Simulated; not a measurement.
# CaSn (Cmcm): converging λ and the resistivity

Wanted: the sensitivity of the electron–phonon results for CaSn (Cmcm) to each numerical setting, wrong inputs included. The first relaxation steps of the session are not shown, so no cell shown is the starting entry, unless a step says so.

Main program and level: unnamed code; DFT PBEsol, scalar-relativistic, plane waves, PAW.

### Step 1. The cell after earlier relaxation steps

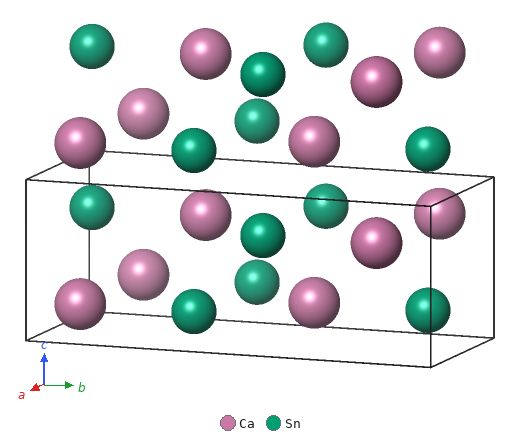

The cell as given, slightly off an axis (calcium pink, tin teal). 1×1×2 cells are drawn. This picture shows the conventional cell, with its axes. Some periodic images of atoms are drawn too.

### Step 2. Tight relaxation

Residual forces and stress shift phonon frequencies, so the cell is relaxed again, with tight thresholds and the mesh and smearing of this input. Earlier relaxation steps are not shown.

input.yaml reads:

```yaml
crystal:
  lattice:
    - [2.3702431065, -5.7211693144, 0.0]
    - [2.3702431065, 5.7211693144, 0.0]
    - [0.0, 0.0, 4.327733101]
  atoms:
    - { symbol: Ca, position: [0.1341539986, 0.8658460014, 0.25] }
    - { symbol: Ca, position: [0.8658460014, 0.1341539986, 0.75] }
    - { symbol: Sn, position: [0.4148272765, 0.5851727235, 0.25] }
    - { symbol: Sn, position: [0.5851727235, 0.4148272765, 0.75] }
kpoints:
  mp_grid: { grid: [6, 6, 6] }
hamiltonian:
  xc: pbesol
scf:
  occupations: { method: methfessel_paxton, width: 0.2 }
output:
  forces: true
  stress: true
  eigenvalues: true
relax:
  adjacent_minimum: "off"
  f_tol: 0.001
  max_steps: 60
  cell: { stress_tol: 0.01 }
```

The run is started by

```sh
$ dft run input.yaml --threads 8 --pin off --max-ram 16384MiB --backend cpu --events-out ev --progress --plain --runs-dir out
```

Numbers of over 12 decimals in the logs are rounded to 6 here.

The log of the run:

```text
[the first part of the log is left out]
  E_aug_tail   = -0.000012  (compensation charges beyond the density's cutoff)
  E_ewald      = -3819.549432
  E_core_change = 0.807268  (= ΣΔE_core)
  E_smearing   = -0.001574  (= −TS)
  E_closure    = -0.000000  (closes the sum)
  Σ components = -15489.796985   (vs F -15489.796985, Δ=0.00e0)
--- Forces (eV/Å), atoms counted from 1 ---
  atom   1  Ca     0.00000000     0.00012480     0.00000000
  atom   2  Ca     0.00000000    -0.00012480     0.00000000
  atom   3  Sn     0.00000000    -0.00013390     0.00000000
  atom   4  Sn     0.00000000     0.00013390     0.00000000
  max |Σ_I F_I| component: 0.00e0 eV/Å
--- Stress (GPa, compression-positive) ---
       -0.002798       0.000000       0.000000
        0.000000      -0.001706       0.000000
        0.000000       0.000000      -0.000219
  P = ⅓ Tr σ = -0.0016 GPa (-0.016 kbar)
--- Band table (eV; the first three rows and the last of 52) ---
  k-point 0: bands = ["-32.5547", "-32.5422", "-13.7400", "-13.6848", "-13.6692", "-13.6447", "-13.6273", "-13.5951", "-12.6618", "-12.5587", "-12.4543", "-12.4494", "-12.4102", "-12.3548", "-12.3540", "-12.3258", "-12.2929", "-12.2661", "-0.8477", "3.0317", "6.1012", "7.1965", "7.5615", "8.7948", "9.3558", "9.5606", "10.8188", "11.5885", "11.6495"]
  k-point 1: bands = ["-32.5536", "-32.5427", "-13.7327", "-13.6882", "-13.6744", "-13.6539", "-13.6309", "-13.6068", "-12.6479", "-12.5406", "-12.4590", "-12.4450", "-12.4159", "-12.3648", "-12.3437", "-12.3282", "-12.2919", "-12.2727", "-0.6173", "2.9472", "6.2829", "6.3159", "7.2507", "8.9706", "9.4721", "9.8884", "10.3957", "10.4938", "11.7196"]
  k-point 2: bands = ["-32.5507", "-32.5444", "-13.7140", "-13.6940", "-13.6856", "-13.6721", "-13.6412", "-13.6311", "-12.6074", "-12.4950", "-12.4932", "-12.4279", "-12.4207", "-12.3941", "-12.3308", "-12.3305", "-12.2900", "-12.2835", "0.0570", "2.2866", "5.7125", "6.6647", "7.4301", "8.3130", "8.3432", "9.2230", "10.5495", "11.2567", "11.9743"]
  k-point 51: bands = ["-32.5472", "-32.5472", "-13.7193", "-13.7193", "-13.6916", "-13.6916", "-13.6233", "-13.6233", "-12.5497", "-12.5497", "-12.4346", "-12.4346", "-12.4261", "-12.4261", "-12.3264", "-12.3264", "-12.2894", "-12.2894", "1.3226", "1.3226", "5.0915", "5.0915", "7.9792", "7.9792", "9.6200", "9.6200", "11.2396", "11.2396", "11.6068"]
--- Relaxed structure (4 steps of the walk, 4 accepted, 1 SCFs on fresh bases) ---
  F+E_penalty+E_count = -15489.79698550 eV   max|allowed force component| = 1.339e-4 eV/Å   (the final SCF, on the basis selected at the relaxed cell)
  cell:  # Å, volume = 117.3824 Å³
    - [2.363729, -5.721421, 0.0]
    - [2.363729, 5.721421, 0.0]
    - [0.0, 0.0, 4.339816]
  atoms:
    - { symbol: Ca, position: [0.134452, 0.865548, 0.250000] }
    - { symbol: Ca, position: [0.865548, 0.134452, 0.750000] }
    - { symbol: Sn, position: [0.415083, 0.584917, 0.250000] }
    - { symbol: Sn, position: [0.584917, 0.415083, 0.750000] }
```

Run time: 12 s. Hardware: 8 threads of Arm Neoverse N1, shared host; peak memory 0.6 GiB; 90 s of CPU time.

Relaxation path:

| step | energy less that of the first step (eV) | largest force component (eV/Å) | pressure (GPa) | volume (Å³) |
| --- | --- | --- | --- | --- |
| 1 | 0.0000 | 0.0105 | 0.01 | 117.37 |
| 2 | -0.0003 | 0.0062 | 0.00 | 117.39 |
| 3 | -0.0003 | 0.0034 | -0.01 | 117.39 |
| 4 | -0.0003 | 0.0001 | 0.00 | 117.38 |
| 5 | -0.0003 | 0.0001 | 0.00 | 117.38 |

The log counts 1 steps on a newly chosen plane-wave basis, not all of them marked here; energy and pressure can jump at such steps.

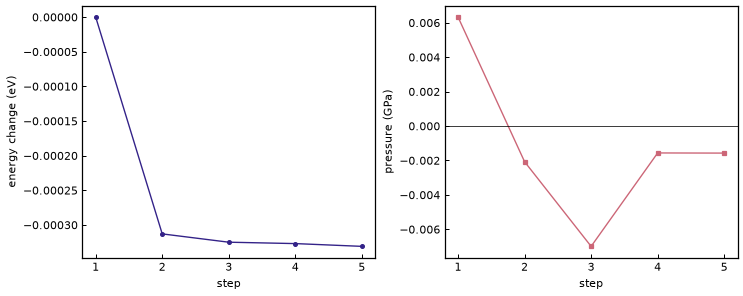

Energy and pressure along the relaxation.

| conventional cell, symmetrised | before | after | change |
| --- | --- | --- | --- |
| a (Å) | 4.740 | 4.727 | -0.3 % |
| b (Å) | 11.442 | 11.443 | +0.0 % |
| c (Å) | 4.328 | 4.340 | +0.3 % |
| volume (Å³/atom) | 29.34 | 29.35 | +0.0 % |

Final coordinates:

```cif
data_structure
_symmetry_space_group_name_H-M 'P 1'
_symmetry_Int_Tables_number 1
_cell_length_a 6.1905
_cell_length_b 6.1905
_cell_length_c 4.3398
_cell_angle_alpha 90.000
_cell_angle_beta 90.000
_cell_angle_gamma 135.105
_cell_volume 117.38
loop_
_atom_site_label
_atom_site_type_symbol
_atom_site_fract_x
_atom_site_fract_y
_atom_site_fract_z
_atom_site_occupancy
Ca1 Ca 0.13445 0.86555 0.25000 1
Ca2 Ca 0.86555 0.13445 0.75000 1
Sn3 Sn 0.41508 0.58492 0.25000 1
Sn4 Sn 0.58492 0.41508 0.75000 1
```

This step gave:

```
pressure          : -0.001574 GPa
volume per atom   : 29.35 Å³
metallic on mesh  : yes
gap on the k-mesh : 0 eV
```

The largest force is now 1.3e-4 eV/Å and the largest stress component 0.0028 GPa, small enough for phonons.

### Step 3. Coupling and resistivity: k mesh 6×6×6

The k mesh carries the ground state and the response; it alone departs from the middle rung (q 2×2×2, k 4×4×4, scattering 8×8×8, Methfessel–Paxton 0.2 eV or Gaussian 0.15 eV for a magnet, default cutoff).

input.yaml reads:

```yaml
crystal:
  lattice:
    - [2.3637293832, -5.7214213418, 0.0]
    - [2.3637293832, 5.7214213418, 0.0]
    - [0.0, 0.0, 4.3398163943]
  atoms:
    - { symbol: Ca, position: [0.1344524373, 0.8655475627, 0.25] }
    - { symbol: Ca, position: [0.8655475627, 0.1344524373, 0.75] }
    - { symbol: Sn, position: [0.4150826163, 0.5849173837, 0.25] }
    - { symbol: Sn, position: [0.5849173837, 0.4150826163, 0.75] }
kpoints:
  mp_grid: { grid: [6, 6, 6] }
hamiltonian:
  xc: pbesol
scf:
  occupations: { method: methfessel_paxton, width: 0.2 }
output:
  eigenvalues: true
phonons:
  method: dfpt
  qmesh: [2, 2, 2]
  temperatures: { t_max: 1000, t_step: 50 }
  qpath:
    path:
      - [[0.0, 0.0, 0.0], [-0.5, 0.5, 0.0], [-0.29267049, 0.70732951, 0.0]]
      - [[0.29267049, 0.29267049, 0.0], [0.0, 0.0, 0.0], [0.0, 0.0, 0.5], [0.29267049, 0.29267049, 0.5]]
      - [[-0.29267049, 0.70732951, 0.5], [-0.5, 0.5, 0.5], [-0.5, 0.5, 0.0]]
      - [[0.0, 0.0, 0.0], [0.0, 0.5, 0.0], [0.0, 0.5, 0.5], [0.0, 0.0, 0.5], [-0.5, 0.5, 0.5]]
    npoints: 10
  electrical_resistivity:
    mesh: [8, 8, 8]
    temperatures: [20.0, 50.0, 80.0, 100.0, 150.0, 200.0, 273.0, 300.0, 400.0, 500.0, 600.0, 800.0]
  superconductivity: { mesh: [8, 8, 8], eliashberg_equations: false }
  electron_occupations: "off"
```

The log of the run:

```text
Warning: phonons: the dynamical matrix that this run interpolates holds no multipole term above the dipole-dipole one, and a site of this crystal is no centre of inversion, so its interpolated transverse optical and acoustic branches and sound speeds can stay off near Gamma, and the density of states and the thermodynamics with them. What a run solves at a wave vector of phonons.qpoints, Gamma apart, where the deck admits one, is free of this, and under fd what a larger phonons.supercell samples
[...]
Crystal: 4 atoms, lattice volume = 117.382 Å³
Basis set: ecut = 420 eV, 2283 PW (Γ), exchange–correlation on 90×90×60 points (8 copies of the dense FFT grid, shifted against one another)
Bands: 29, of which v1, the nominal top of the filled ones, is band 24 counted from 1 (23 counted from 0)
Symmetry: 8 space group operations
k-points: 52 of 216
[...]
SCF iter   1: F=—  HF=-15489.800163 eV  |F-HF|=—  |Δ(HF+E_count)|=         —  Δρ=3.04e-3  dr2=1.01e-2  ethr=1.77e-3  ⟨swp⟩=9.3  Hψ=8005  notcnv=0
[...]
SCF iter  10: F=-15489.796985 eV  HF=-15489.796985 eV  |F-HF|=0.00e0  |Δ(HF+E_count)|=  7.28e-12  S|Δr|=    0.00e0  Δρ=6.42e-8  dr2=5.46e-12  ethr=1.00e-12  ⟨swp⟩=8.0  Hψ=7784  notcnv=0
SCF 1 converged in 10 iterations: F = -15489.796985 eV  dr2 = 5.46e-12
[...]
iter 1 solved again at ethr=7.19e-8 eV; its pass at ethr=3.10e-3 eV (dr2=3.45e-5 eV) is discarded
SCF iter   1: F=—  HF=-15489.796986 eV  |F-HF|=—  |Δ(HF+E_count)|=         —  Δρ=2.17e-7  dr2=9.51e-11  ethr=7.19e-8  ⟨swp⟩=4.4  Hψ=13085  notcnv=0
eigensolver tolerance schedule: the retry pair's looser diagonalisation over-reported the residual by 362709.78 of it (diagonalisation noise at an unbounded share of the residual, at the tolerance the schedule requests for it); recorded, not acted on — ethr = c·dr2/N_el stays at c = 1.0e-1
[...]
SCF iter   2: F=—  HF=-15489.796985 eV  |F-HF|=—  |Δ(HF+E_count)|=   2.15e-7  S|Δr|=    0.00e0  Δρ=9.89e-8  dr2=1.70e-11  ethr=1.00e-12  ⟨swp⟩=3.7  Hψ=3988  notcnv=0
SCF iter   3: F=-15489.796985 eV  HF=-15489.796985 eV  |F-HF|=0.00e0  |Δ(HF+E_count)|=  1.09e-11  S|Δr|=    0.00e0  Δρ=6.78e-8  dr2=8.43e-12  ethr=1.00e-12  ⟨swp⟩=5.0  Hψ=3966  notcnv=0
SCF 2 converged in 3 iterations: F = -15489.796985 eV  dr2 = 8.43e-12
phonons: the bands overlap, so this run is a metal and interpolates without the dipole-dipole term. If the crystal is really an insulator or semiconductor, its LO-TO splitting is missing
NSCF: frozen V_eff on 52 k-points
[...]
DFPT response loops at q = (0, 0, 0) (fractional): preconditioner auto → Kerker (q_TF=auto, 2.351 Å⁻¹) (partly filled bands, converged f_vac=0.000); β = 1.00, the filter's whole step (`scf.mixing.beta` (0.50) is not read by the response loops under this deck's `scf.mixing.preconditioner`; to damp them name `kerker` or `kerker_dos`, under which they read `scf.mixing.beta`, and type it under 1.00, their step now; both keys bind the ground state too); Broyden in place of MSR1
[...]
SCF iter   1: F=—  HF=-15489.800163 eV  |F-HF|=—  |Δ(HF+E_count)|=         —  Δρ=3.04e-3  dr2=1.01e-2  ethr=1.77e-3  ⟨swp⟩=9.3  Hψ=8005  notcnv=0
[...]
SCF iter  10: F=-15489.796985 eV  HF=-15489.796985 eV  |F-HF|=0.00e0  |Δ(HF+E_count)|=  7.28e-12  S|Δr|=    0.00e0  Δρ=6.41e-8  dr2=5.42e-12  ethr=1.00e-12  ⟨swp⟩=3.3  Hψ=3304  notcnv=0
SCF 3 converged in 10 iterations: F = -15489.796985 eV  dr2 = 5.42e-12
[...]
SCF converged after 10 iterations
Stability not checked: this state was not tested for a lower state beside it, because cold or Methfessel-Paxton smearing, or corrected tetrahedra, fill the levels in a way that the test cannot read (fill_not_monotonic; see scf.lower_state_search)
Free energy (F): -15489.796985 eV
[...]
Internal energy: -15489.795412 eV  (E = F + TS)
E sigma→0 (E₀):  -15489.796592 eV
Entropy (-TS):   -0.001574 eV (-0.393 meV/atom)
Fermi energy:    8.634607 eV
[...]
--- Band table (eV; the first three rows and the last of 52) ---
  k-point 0: bands = [... 20 lower, 6.1012, 7.1965, 7.5615, 8.7948, 9.3558, 9.5606, 10.8188, 11.5885, ... 1 higher]
  k-point 1: bands = [... 20 lower, 6.2829, 6.3159, 7.2507, 8.9706, 9.4721, 9.8884, 10.3957, 10.4938, ... 1 higher]
  k-point 2: bands = [... 20 lower, 5.7125, 6.6647, 7.4301, 8.3130, 8.3432, 9.2230, 10.5495, 11.2567, ... 1 higher]
  k-point 51: bands = [... 20 lower, 5.0915, 5.0915, 7.9792, 7.9792, 9.6200, 9.6200, 11.2396, 11.2396, ... 1 higher]
--- Phonons (Γ-DFPT): 6 representative perturbations + reference (Σ response iterations 24) ---
  ASR residual: 5.968e-5 → 0.000e0 eV/Å²; symmetrization residual: 2.539e-7 eV/Å²
  ASR residual per site (eV/Å²): 8.25e-6 8.25e-6 5.97e-5 5.97e-5
  Γ frequencies (cm⁻¹): 0.00 0.00 0.00 52.23 121.94 134.20 145.04 146.82 171.01 174.50 179.03 179.63
--- Phonons (arbitrary-q DFPT): 6 irreducible q on the 2×2×2 mesh ---
  q = [0.0000, 0.0000, 0.0000] (star 1, of the zone-centre solve; hermiticity 8.17e-8, symmetrization 3.99e-13): -0.00 -0.00 0.00 52.23 121.94 134.20 145.04 146.82 171.01 174.50 179.03 179.63
  q = [0.0000, 0.0000, -0.5000] (star 1, 6 solved perturbations on 52 of 216 k-point pairs; hermiticity 2.24e-7, symmetrization 1.61e-13): 72.89 72.89 80.44 80.44 118.01 118.01 149.74 149.74 155.60 155.60 170.65 170.65
[...]
sum rule: each row above includes the acoustic sum rule's correction from the zone centre's row sums; it moved no ω² by more than (0.37 cm⁻¹)²
  mesh force constants: q→R imaginary residual 7.43e-18; ASR residual 5.968e-5 → 0.000e0 eV/Å²; symmetrization residual 5.329e-15 eV/Å²
  interpolated dispersion: 114 rows × 12 modes
  density of states and harmonic sums: on the 14×14×14 q-mesh, interpolated from the force constants of a 2×2×2 supercell (no non-analytic term)
  largest difference from the sums on the solved wave vectors: F 9.59e-2 eV, S 1.28e-4 and C_V 3.22e-5 eV/K
  zero-point energy: 0.091402 eV/cell   skipped modes (ω ≤ 0): 3   left out of the sums: 9.11e-5 of the cell's modes: C_V's classical limit lies that fraction below 3 k_B per atom; for a crystal, a wire or a layer, F and S can be off by more, and a phonons.interpolated_qmesh denser along its periods is the remedy for the sampling
--- Electrical resistivity: potentials and phonons of a 2×2×2 supercell ---
  scattering by harmonic phonons alone, with no dipole-dipole term; scattering by other electrons, impurities, surfaces and spin disorder is left out, and so is spin–orbit coupling
  the resistivity is that of a variational response, whose dependence on the energy is improved iteratively
  at the Fermi level of each mesh (of a tensor a third of its trace):
           mesh   spin    states/(eV spin)  plasma energy (eV)         λ      λ_tr    ħω_log (meV)
          8×8×8                     1.0771              3.1091    0.3449    0.3380          11.438
          4×4×4                     8.2099              2.8260    3.4358    3.4078          20.434
  resistivity on the deck's mesh, µΩ·cm:
     T (K)       trace/3  mesh converged            xx            yy            zz    lowest order   relaxation time
     20.00     2.6908e-1              no     2.3057e-1     3.9561e-1     1.8106e-1       3.9412e-1         2.9478e-1
     50.00      3.5654e0              no      3.2212e0      5.1432e0      2.3319e0        4.0242e0          3.5893e0
     80.00      8.6032e0              no      7.6424e0      1.2391e1      5.7761e0        9.1134e0          8.5378e0
    100.00      1.2121e1              no      1.0690e1      1.7454e1      8.2178e0        1.2613e1          1.1997e1
    150.00      2.0651e1              no      1.8050e1      2.9731e1      1.4172e1        2.1176e1          2.0400e1
    200.00      2.8733e1              no      2.4995e1      4.1364e1      1.9840e1        2.9430e1          2.8367e1
    273.00      3.9850e1              no      3.4455e1      5.7417e1      2.7676e1        4.1067e1          3.9317e1
    300.00      4.3790e1              no      3.7771e1      6.3135e1      3.0463e1        4.5283e1          4.3193e1
    400.00      5.7783e1              no      4.9362e1      8.3600e1      4.0386e1        6.0631e1          5.6938e1
    500.00      7.1099e1              no      6.0106e1      1.0334e2      4.9851e1        7.5723e1          6.9986e1
    600.00      8.4021e1              no      7.0300e1      1.2272e2      5.9042e1        9.0684e1          8.2624e1
    800.00      1.0925e2              no      8.9685e1      1.6108e2      7.6979e1        1.2048e2          1.0723e2
  mean free path at 20 K (of a tensor a third of its trace): 1448 nm by what each carries, 1069 by the Fermi surface alone
  Hall coefficient in a weak field at 20 K (a third of the trace): -8.050e-11 m³/C (how far it moves between the two finest meshes is not known); by each state's relaxation time: -2.421e-11 m³/C; by a constant relaxation time: -4.582e-11 m³/C
[...]
the resistivity times a path that all electrons share, by the Fermi surface of the deck's mesh alone (a third of the trace): 2.792e-15 Ω·m²
  not converged in the mesh (λ; λ_tr; the resistivity at 20 K by 93.44 %; the resistivity at 50 K by 142.22 %; the resistivity at 80 K by 140.62 %; the resistivity at 100 K by 135.57 %; the resistivity at 150 K by 128.61 %; the resistivity at 200 K by 119.52 %; the resistivity at 273 K by 111.84 %; the resistivity at 300 K by 109.31 %; the resistivity at 400 K by 103.55 %; the resistivity at 500 K by 100.58 %; the re [...]
  vibrations of 8 cells: unjudged by the run; compare a larger repeat
  the changes of the potential over all sites missed a rigid shift's by 0.00 % (the site terms' by 0.10 %)
  between the force constants' wavevectors the phonons are obtained by Fourier interpolation alone: phonons.electron_occupations is off
--- Superconductivity: potentials and phonons of a 2×2×2 supercell ---
  pairing by harmonic phonons, in the closed forms alone; spin fluctuations are left out, and so is spin–orbit coupling
           mesh         λ    ħω_log (meV)  μ* declared at (meV)
          8×8×8    0.3449          11.438               14.160
          4×4×4    3.4358          20.434               21.319
  λ by the species' shares of the modes' patterns: Ca 0.1293, Sn 0.2156
  transition temperature on the deck's mesh (K), isotropic and anisotropic, restricted to the Fermi surface (FSR) and over the full bandwidth (FBW), and the last with the density of states resolved in a narrower window:
        μ*   McMillan   Allen–Dynes      iso. FSR      iso. FBW    aniso. FSR    aniso. FBW  narrow window
      0.08      0.391         0.397             -             -             -             -              -
      0.10      0.212         0.215             -             -             -             -              -
      0.12      0.099         0.100             -             -             -             -              -
      0.13      0.063         0.063             -             -             -             -              -
      0.14      0.037         0.038             -             -             -             -              -
      0.16      0.010         0.010             -             -             -             -              -
      0.20      0.000         0.000             -             -             -             -              -
  not judged without the Eliashberg equations: between neighbouring meshes, the two finest first, λ moves by 896.21 %
  vibrations of 8 cells: unjudged by the run; compare a larger repeat
[...]
```

It took 5.3 min on 8 threads; peak memory 1.4 GiB.

Numbers from this step:

| Item | Value |
| --- | --- |
| zero point energy | 0.09140 eV/cell |
| share of imaginary modes in the plain interpolation between solved wavevectors | 0 |
| highest frequency, solved or plainly interpolated | 183.8 cm⁻¹ |
| Debye temperature (second moment) | 243 K |
| resistivity at 300 K | 43.79 μΩ cm, mean of the axes |
| coupling constant λ | 0.3449 |
| density of states at the Fermi level | 1.077 states/eV a spin and cell |
| log mean phonon energy ħω_log | 11.44 meV |
| transport coupling constant λ_tr | 0.3371, 0.3393, 0.3377 (xx, yy, zz) |
| Drude plasma energy | 3.18, 2.491, 3.561 eV (xx, yy, zz) |
| resistivity times mean free path | 27.18, 36.63, 19.95 × 10⁻¹⁶ Ω m² (xx, yy, zz) |
| second-moment phonon energy ħω₂ | 14.16 meV |

Solved on the 2×2×2 mesh alone; all other wavevectors are interpolated. The phonon branches at the labelled points (cm⁻¹):

| point | branch 1 | branch 2 | branch 3 | branch 4 | branch 9 | branch 10 | branch 11 | branch 12 |
| --- | --- | --- | --- | --- | --- | --- | --- | --- |
| Γ | 0 | 0 | 0 | 52 | 171 | 174 | 179 | 180 |
| Y | 33 | 37 | 63 | 77 | 158 | 162 | 176 | 184 |
| C0 | 58 | 73 | 84 | 86 | 156 | 162 | 162 | 168 |
| jump to Σ0 | 58 | 73 | 84 | 86 | 156 | 162 | 162 | 168 |
| Γ | 0 | 0 | 0 | 52 | 171 | 174 | 179 | 180 |
| Z | 73 | 73 | 80 | 80 | 156 | 156 | 171 | 171 |
| A0 | 64 | 64 | 72 | 72 | 168 | 168 | 180 | 180 |
| jump to E0 | 64 | 64 | 72 | 72 | 168 | 168 | 180 | 180 |
| T | 64 | 64 | 79 | 79 | 158 | 158 | 179 | 179 |
| Y | 33 | 37 | 63 | 77 | 158 | 162 | 176 | 184 |
| jump to Γ | 0 | 0 | 0 | 52 | 171 | 174 | 179 | 180 |
| S | 51 | 75 | 86 | 90 | 150 | 151 | 166 | 171 |
| R | 65 | 65 | 72 | 72 | 168 | 168 | 180 | 180 |
| Z | 73 | 73 | 80 | 80 | 156 | 156 | 171 | 171 |
| T | 64 | 64 | 79 | 79 | 158 | 158 | 179 | 179 |

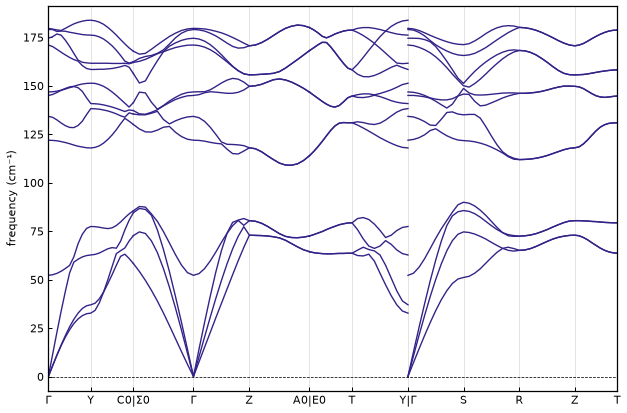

Phonon branches along the path.

(Part 1 of 7 ends here.)

[Logs are printed without paths, hosts, clocks, repeated set-up lines and the standing remarks that a program may print on its own settings, such as how far it seeks lower states.]

[Hosts, paths, dates, database ids (printed as entryN), source tags and the programs' standing remarks are cut or masked in the printed files.]
